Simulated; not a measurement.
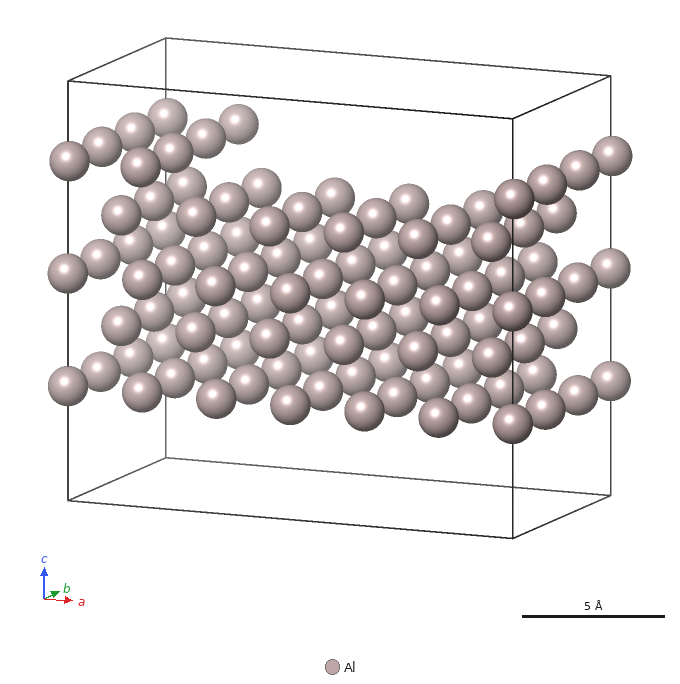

Figure 1. The structure as given in the input (spheres-only view of the 1 × 3 repeat of the cell, with the vacuum cut short, seen slightly off an axis). An atom can appear more than once, as a periodic image.

Single-point calculation, with input and output: Al

Al (slab, 26 atoms in the cell), computed with DFT, PBE, plane waves, PAW, no spin polarisation.

The structure derives from an entry of the Crystallography Open Database.

### Output
```
Warning: basis.ecutwfc = 350 eV is below the records' recommended 420 eV, and the density's cutoff is lower with it unless basis.ecutrho_ratio is high enough to keep the records' density cutoff: compare with a run at a higher cutoff
Engine: dft, x86_64-unknown-linux-gnu
Pseudopotentials: kind: paw
Pseudopotential: Al, paw, valence charge 3, recommended cutoff 420 eV (normal), Al.paw
Functional definition: PBE
  parameter kappa = 0.804
  parameter beta = 0.06672455060314922
  exchange = pbe_x(kappa = kappa, mu = beta*pi^2/3)
  correlation = pbe_c(beta = beta)
Crystal: 26 atoms, lattice volume = 984.065 Å³
Basis set: ecut = 350 eV, 14705 PW (Γ), exchange–correlation on 216×36×250 points (8 copies of the dense FFT grid, shifted against one another)
Bands: 65, of which v1, the nominal top of the filled ones, is band 39 counted from 1 (38 counted from 0)
Symmetry: 1 space group operations
k-points: 16 of 30 (time reversal used)
Non-local potential: Al, projectors of the file, l = 0: 2, l = 1: 2, l = 2: 1
PAW form: soft (Blöchl's): semilocal exchange-correlation on the pseudo side does not see the compensation charge
PAW one-centre angular grid: Al, 110 points (default); XC on 64 Gauss nodes
Initial density: superposition of atomic densities (neutral atoms: chi_scale 0, normalization atom), corrected by the library's trained network
Initial wavefunctions: pseudopotential atomic-orbital guess
Functional: x = pbe(κ = 0.804, μ = 0.2195149727645171), c = pbe(β = 0.06672455060314922)
SCF iter   1: F=—  HF=-13968.966646 eV  |F-HF|=—  |Δ(HF+E_count)|=         —  Δρ=1.17e-3  dr2=1.13e-1  ethr=1.77e-3  p=0.012 e·Å  D=2.22e-3 V/Å  ΔV_dip=-0.04 eV  dr2_dipole=1.01e-2  V_vac-E_F(+/−)=4.16/4.20 eV  ⟨swp⟩=12.8  Hψ=6857  notcnv=0  defer=17
efield: sawtooth ramp at fractional position 0.7562 (placed from the atoms, in the widest stretch of the axis that holds none; the zero of the levels goes with the place), width 0.0400; the density the first Hamiltonian is built on has a dipole p = 0.012 e·Å; the dipole correction subtracts the counter field D = 2.22e-3 V/Å, which shifts the + side's vacuum level by -0.04 eV against the − side's; the planar-averaged density in the ramp window peaks in size at 2.1e-4 e/Å³
preconditioner: auto → LDOS  [metal: Δε(μ)=0.029 eV  Ē_g=6.214 eV  σ=0.100 eV  W_gap=0.16  n_scr=86 (ndim 8)  ℏωp=10.5 eV  f_vac=0.419  D(μ)=12.31/eV (n_scr^D=64)  β→1.0]
SCF iter   2: F=—  HF=-13968.965399 eV  |F-HF|=—  |Δ(HF+E_count)|=   1.25e-3  Δρ=4.86e-4  dr2=1.88e-2  ethr=1.45e-4  p=0.015 e·Å  D=2.69e-3 V/Å  ΔV_dip=-0.05 eV  dr2_dipole=2.38e-3  V_vac-E_F(+/−)=4.29/4.34 eV  ⟨swp⟩=2.1  Hψ=1785  notcnv=0  defer=59
SCF iter   3: F=—  HF=-13968.964241 eV  |F-HF|=—  |Δ(HF+E_count)|=   1.16e-3  Δρ=1.54e-4  dr2=1.93e-3  ethr=2.41e-5  p=0.015 e·Å  D=2.79e-3 V/Å  ΔV_dip=-0.06 eV  dr2_dipole=7.85e-5  V_vac-E_F(+/−)=4.29/4.34 eV  ⟨swp⟩=2.7  Hψ=1398  notcnv=0  defer=59
SCF iter   4: F=—  HF=-13968.964203 eV  |F-HF|=—  |Δ(HF+E_count)|=   3.80e-5  Δρ=3.91e-5  dr2=7.02e-5  ethr=2.48e-6  p=0.015 e·Å  D=2.69e-3 V/Å  ΔV_dip=-0.05 eV  dr2_dipole=6.30e-6  V_vac-E_F(+/−)=4.29/4.35 eV  ⟨swp⟩=2.6  Hψ=1391  notcnv=0  defer=59
SCF iter   5: F=—  HF=-13968.962540 eV  |F-HF|=—  |Δ(HF+E_count)|=   1.66e-3  Δρ=1.41e-5  dr2=6.46e-6  ethr=8.99e-8  p=0.014 e·Å  D=2.63e-3 V/Å  ΔV_dip=-0.05 eV  dr2_dipole=3.92e-7  V_vac-E_F(+/−)=4.29/4.35 eV  ⟨swp⟩=2.2  Hψ=1391  notcnv=0  defer=59
SCF iter   6: F=—  HF=-13968.962541 eV  |F-HF|=—  |Δ(HF+E_count)|=   1.01e-6  Δρ=3.29e-6  dr2=4.89e-7  ethr=8.29e-9  p=0.014 e·Å  D=2.60e-3 V/Å  ΔV_dip=-0.05 eV  dr2_dipole=1.91e-7  V_vac-E_F(+/−)=4.29/4.35 eV  ⟨swp⟩=2.1  Hψ=1314  notcnv=0  defer=59
SCF iter   7: F=-13968.962541 eV  HF=-13968.962541 eV  |F-HF|=7.72e-8  |Δ(HF+E_count)|=   1.15e-7  Δρ=1.06e-6  dr2=7.58e-8  ethr=1.28e-10  p=0.014 e·Å  D=2.59e-3 V/Å  ΔV_dip=-0.05 eV  dr2_dipole=3.39e-8  V_vac-E_F(+/−)=4.29/4.35 eV  ⟨swp⟩=39.5  Hψ=8060  notcnv=0
WARN: efield: at this solve's end the planar-averaged density reaches 1.10e-5 e/Å³ inside the ramp window [0.7064, 0.8460] (bound 1e-5 e/Å³); the window's nearer edge stands 4.59 Å from this solve's nearest atom along the axis. Its work functions, free energy, forces, stress, dipole, levels and responses can be off, and this figure does not tell by how much. A short vacuum, a low `basis.ecutwfc` or `basis.ecutrho_ratio` and negative occupations (`scf.occupations.method`) can put density there. See the manual's quickstart, § The vacuum guard
SCF 1 converged in 7 iterations: F = -13968.962541 eV  dr2 = 7.58e-8
  greatest PAW one-centre occupation: 0.484 electrons in one spin orbital (limit 2), on the Al atom at site 25 (counted from 0), in its partial waves of l = 0
SCF converged after 7 iterations
Free energy (F): -13968.962541 eV
Harris-Foulkes:  -13968.962541 eV  (|F-HF|=7.72e-8)
Internal energy: -13968.900864 eV  (E = F + TS)
E sigma→0 (E₀):  -13968.931702 eV
Entropy (-TS):   -0.061678 eV (-2.372 meV/atom)
Fermi energy:    1.095749 eV
Dipole field:    D = 0.002477 V/Å  (p = 0.013472 e·Å, saw-weighted, corrected)
Work function:   Φ+ = 4.2952 eV   Φ− = 4.3449 eV
Levels:          The Fermi level and band energies are counted from a zero that moves with the ramp; work functions are not
Vacuum region:   at the solve's end the planar-averaged density reaches 1.10e-5 e/Å³ inside the ramp window [0.7064, 0.8460] (bound 1e-5 e/Å³)
--- Per-component energies (eV) ---
  E_band       = -232.858187
  E_kinetic    = 560.193356
  E_local      = -11300.271969  (includes V_loc(G=0)·N_el)
  E_nonlocal   = 273.126968
  E_hartree    = 5528.400597
  E_xc         = -1014.932141
  E_vxc        = -728.438799  (∫ρ·V_xc dr)
  E_paw        = -12149.665258  (= ΣΔE_a)
  E_vpaw       = -94.401328  (= ΣTr[D̂ρ^β])
  E_aug_tail   = -0.000145  (compensation charges beyond the density's cutoff)
  E_efield     = 0.000017  (sawtooth field / dipole correction)
  E_vefield    = 0.120134  (∫n·V_field dr)
  E_ewald      = 4134.247712
  E_smearing   = -0.061678  (= −TS)
  E_closure    = -0.000000  (closes the sum)
  Σ components = -13968.962541   (vs F -13968.962541, Δ=0.00e0)
--- Forces (eV/Å), atoms counted from 1 ---
  atom   1  Al     0.03380947    -0.00000000    -0.07888854
  atom   2  Al     0.00000021     0.00000000     0.05670200
  atom   3  Al    -0.03380953    -0.00000001    -0.07888839
  atom   4  Al     0.00262271     0.00000000     0.01488209
  atom   5  Al     0.00794446     0.00000001    -0.16906089
  atom   6  Al    -0.09709697     0.00000000     0.05104852
  atom   7  Al     0.04694560     0.00000000    -0.23607272
  atom   8  Al     0.00000019    -0.00000000    -0.03866457
  atom   9  Al    -0.04694579     0.00000000    -0.23607265
  atom  10  Al     0.09709662     0.00000000     0.05104887
  atom  11  Al    -0.00794416     0.00000000    -0.16906117
  atom  12  Al    -0.00262276    -0.00000001     0.01488183
  atom  13  Al    -0.02441725    -0.00000000     0.03999277
  atom  14  Al     0.00000033     0.00000000     0.11273070
  atom  15  Al     0.02441762     0.00000000     0.03999264
  atom  16  Al    -0.06659282     0.00000001     0.06974095
  atom  17  Al     0.01753960     0.00000000    -0.02444368
  atom  18  Al     0.03914209    -0.00000000     0.14328871
  atom  19  Al     0.02537471     0.00000000     0.06747102
  atom  20  Al     0.00000013     0.00000000     0.15232862
  atom  21  Al    -0.02537449    -0.00000000     0.06747103
  atom  22  Al    -0.03914232    -0.00000001     0.14328850
  atom  23  Al    -0.01754021    -0.00000000    -0.02444358
  atom  24  Al     0.06659259     0.00000001     0.06974096
  atom  25  Al    -0.00235169     0.00000001    -0.01947992
  atom  26  Al     0.00235189     0.00000001    -0.01948022
  max |Σ_I F_I| component: 5.29e-5 eV/Å
--- Band table (eV; the first three rows and the last of 16) ---
  k-point 0: bands = ["-9.5831", "-9.1204", "-9.0519", "-8.4279", "-7.8960", "-7.7542", "-7.5784", "-7.5564", "-6.9045", "-6.4556", "-6.2236", "-5.8277", "-5.7839", "-5.1519", "-5.1224", "-4.9777", "-4.7471", "-4.1612", "-3.8305", "-3.8268", "-3.4299", "-3.0818", "-2.5148", "-2.4015", "-2.2051", "-1.7620", "-1.7453", "-1.6672", "-1.4271", "-0.9844", "-0.9034", "-0.5915", "-0.5261", "-0.4046", "-0.2061", "0.0032", "0.8156", "0.9750", "1.0408", "1.4718", "1.5029", "2.1581", "2.3317", "2.3627", "2.5893", "2.7311", "2.9557", "3.0819", "3.5817", "3.6416", "3.7284", "4.0480", "4.1498", "4.2886", "4.4909", "4.8010", "4.9225", "4.9446", "5.2965", "5.4445", "5.5098", "5.5929", "5.8352", "5.9501", "6.0939"]
  k-point 1: bands = ["-9.5028", "-9.0403", "-8.9719", "-8.3481", "-7.8165", "-7.6747", "-7.4993", "-7.4772", "-6.8254", "-6.3768", "-6.1449", "-5.7490", "-5.7053", "-5.0743", "-5.0448", "-4.8994", "-4.6691", "-4.0833", "-3.7535", "-3.7495", "-3.3520", "-3.0037", "-2.4378", "-2.3237", "-2.1290", "-1.6881", "-1.6722", "-1.5915", "-1.3504", "-0.9075", "-0.8289", "-0.5179", "-0.4530", "-0.3304", "-0.1312", "0.0767", "0.8904", "1.0489", "1.1148", "1.5433", "1.5744", "2.2299", "2.3860", "2.4196", "2.6554", "2.7999", "3.0136", "3.1409", "3.6302", "3.6867", "3.7967", "4.1098", "4.2146", "4.3567", "4.5635", "4.8720", "4.9882", "5.0161", "5.1859", "5.3764", "5.4994", "5.5542", "5.6491", "5.8685", "6.0081"]
  k-point 2: bands = ["-9.2621", "-8.8004", "-8.7320", "-8.1089", "-7.5783", "-7.4366", "-7.2620", "-7.2399", "-6.5885", "-6.1408", "-5.9092", "-5.5133", "-5.4696", "-4.8418", "-4.8124", "-4.6651", "-4.4355", "-3.8497", "-3.5228", "-3.5181", "-3.1188", "-2.7700", "-2.2070", "-2.0908", "-1.9009", "-1.4683", "-1.4540", "-1.3641", "-1.1206", "-0.6776", "-0.6056", "-0.2985", "-0.2357", "-0.1080", "0.0933", "0.2960", "1.1146", "1.2701", "1.3361", "1.7553", "1.7854", "2.4314", "2.4677", "2.5006", "2.8187", "2.9879", "3.1259", "3.2716", "3.4042", "3.6908", "3.7014", "4.0000", "4.2606", "4.3386", "4.3621", "4.4783", "4.5454", "4.5554", "4.8293", "5.0298", "5.0947", "5.1896", "5.4040", "5.4871", "5.5430"]
  k-point 15: bands = ["-5.5931", "-5.5665", "-4.7056", "-4.5966", "-4.4763", "-4.4202", "-4.4121", "-4.1940", "-3.5557", "-3.5029", "-3.4768", "-3.3369", "-3.2992", "-3.0568", "-2.9161", "-2.7173", "-2.7158", "-2.3579", "-2.2513", "-2.2179", "-1.8236", "-1.7824", "-1.6900", "-1.6624", "-1.6565", "-1.4028", "-1.3055", "-1.1167", "-0.8929", "-0.7183", "-0.5609", "-0.3677", "-0.2705", "-0.2253", "0.2455", "0.3469", "0.5188", "0.5455", "0.6817", "0.8305", "0.9701", "1.0212", "1.3561", "1.4751", "1.4925", "1.6183", "1.6995", "1.7904", "1.8436", "2.0485", "2.1520", "2.1532", "2.4072", "2.7100", "2.7821", "2.7998", "2.9876", "3.0817", "3.1779", "3.4165", "3.4660", "3.7979", "3.8017", "3.9879", "4.0506"]
```

This output came from the following input.

### Input
```yaml
crystal:
  lattice:
    - [17.146449216, 0.0, 0.0]
    - [0.0, 2.857741536, 0.0]
    - [0.0, 0.0, 20.0829136759]
  atoms:
    - { symbol: Al, position: [0.0, 0.0, 0.0746903574] }
    - { symbol: Al, position: [0.0833333333, 0.5, 0.1753096426] }
    - { symbol: Al, position: [0.1666666667, 1.0, 0.0746903574] }
    - { symbol: Al, position: [0.25, 0.5, 0.1753096426] }
    - { symbol: Al, position: [0.3333333333, 1.0, 0.0746903574] }
    - { symbol: Al, position: [0.4166666667, 0.5, 0.1753096426] }
    - { symbol: Al, position: [0.5, 1.0, 0.0746903574] }
    - { symbol: Al, position: [0.5833333333, 0.5, 0.1753096426] }
    - { symbol: Al, position: [0.6666666667, 1.0, 0.0746903574] }
    - { symbol: Al, position: [0.75, 0.5, 0.1753096426] }
    - { symbol: Al, position: [0.8333333333, 0.0, 0.0746903574] }
    - { symbol: Al, position: [0.9166666667, 0.5, 0.1753096426] }
    - { symbol: Al, position: [-0.0004944576, 0.0, 0.2763583939] }
    - { symbol: Al, position: [0.0833333333, 0.5, 0.3732908354] }
    - { symbol: Al, position: [0.1671611243, 1.0, 0.2763583939] }
    - { symbol: Al, position: [0.2516283977, 0.5, 0.3822580215] }
    - { symbol: Al, position: [0.3313347813, 1.0, 0.2761191384] }
    - { symbol: Al, position: [0.4164300474, 0.5, 0.3761923105] }
    - { symbol: Al, position: [0.4995174724, 1.0, 0.2748684601] }
    - { symbol: Al, position: [0.5833333333, 0.5, 0.376447021] }
    - { symbol: Al, position: [0.6671491942, 1.0, 0.2748684601] }
    - { symbol: Al, position: [0.7502366192, 0.5, 0.3761923105] }
    - { symbol: Al, position: [0.8353318853, 0.0, 0.2761191384] }
    - { symbol: Al, position: [0.915038269, 0.5, 0.3822580215] }
    - { symbol: Al, position: [0.0033757365, 0.0, 0.4777312079] }
    - { symbol: Al, position: [0.1632909302, 1.0, 0.4777312079] }
  symmetry: { detect: false }
basis:
  ecutwfc: "350 eV"
kpoints:
  mp_grid: { grid: [2, 15, 1] }
hamiltonian:
  xc: pbe
scf:
  occupations: { method: gaussian, width: 0.1 }
output:
  forces: true
  eigenvalues: true
efield:
  axis: 3
  dipole_correction: true
  ramp_width: 0.04
```

Command:
```bash
dft run input.yaml --threads 4 --pin off --max-ram 11264MiB --backend cpu --events-out ev --progress --plain --runs-dir out
```

### Summary

```json
{"quantity": "outcome", "value": "converged"}
{"quantity": "electrons treated", "value": "78"}
{"quantity": "free energy", "value": "−13968.9625 eV"}
{"quantity": "Fermi energy", "value": "1.096 eV"}
{"quantity": "gap on the k-point mesh", "value": "none (metallic)"}
{"quantity": "largest force (length of the vector)", "value": "0.241 eV/Å"}
{"quantity": "hardware", "value": "4 threads of Intel Xeon @ 2.50GHz (Skylake/Cascade Lake), 189 GiB of memory available, shared host"}
{"quantity": "wall time", "value": "45 s (CPU time 2.3 min)"}
{"quantity": "peak memory", "value": "1.5 GiB"}
```

Settings chosen away from the usual ones: kpoints.mp_grid.grid set to [2, 15, 1] (from [2, 12, 1]); crystal.symmetry set to {"detect": false}; basis.ecutwfc set to 350 eV (from 420). These settings are looser than, or depart from, a standard set-up, so the numbers are not reference values for this system. Warnings of the run: the cutoff is below the recommended one; the density in the vacuum is higher than it should be, so vacuum levels may be off.
